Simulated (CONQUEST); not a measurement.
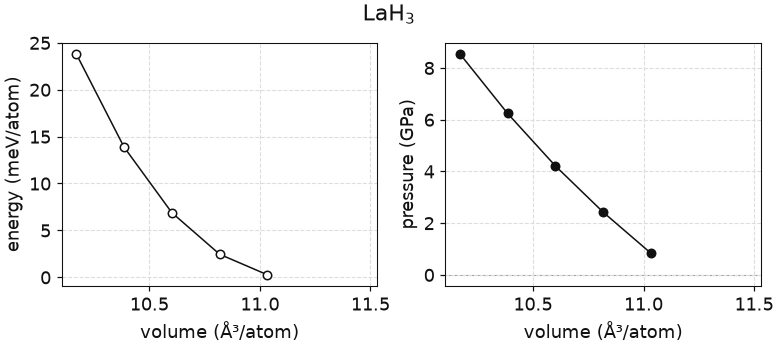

The picture above shows the energy and pressure against volume for LaH₃, space group Fm-3m (No. 225).

Cell as given: a = 3.941 Å, b = 3.941 Å, c = 5.573 Å, α = 90.00°, β = 90.00°, γ = 90.00°; 8 atoms.

Computed with CONQUEST 1.3: DFT in numerical atomic orbitals with pseudopotentials, no spin polarisation; energies at scaled volumes of the given cell, shape and fractions fixed, counted from the fit's minimum, third-order Birch-Murnaghan fit. Level: PBE.

k mesh 7×7×5; occupations Fermi–Dirac; smearing width 0.05 eV; potentials PseudoDojo NC PBE; program settings basis DZP, grid points 40,40,60.

The points at volume 11.25 Å³/atom and 11.47 Å³/atom are left out of the plot. What values does the calculation give there?

```tsv
volume (Å³/atom)	energy (meV/atom)	pressure (GPa)
11.25	0.19	-0.69
11.47	2.18	-2.11
```

Run time: the PBE equation of state behind this needed 9.2 min (wall time) on one thread of Intel Xeon 6975P-C (Granite Rapids). The host was shared with other jobs, which can slow a run.
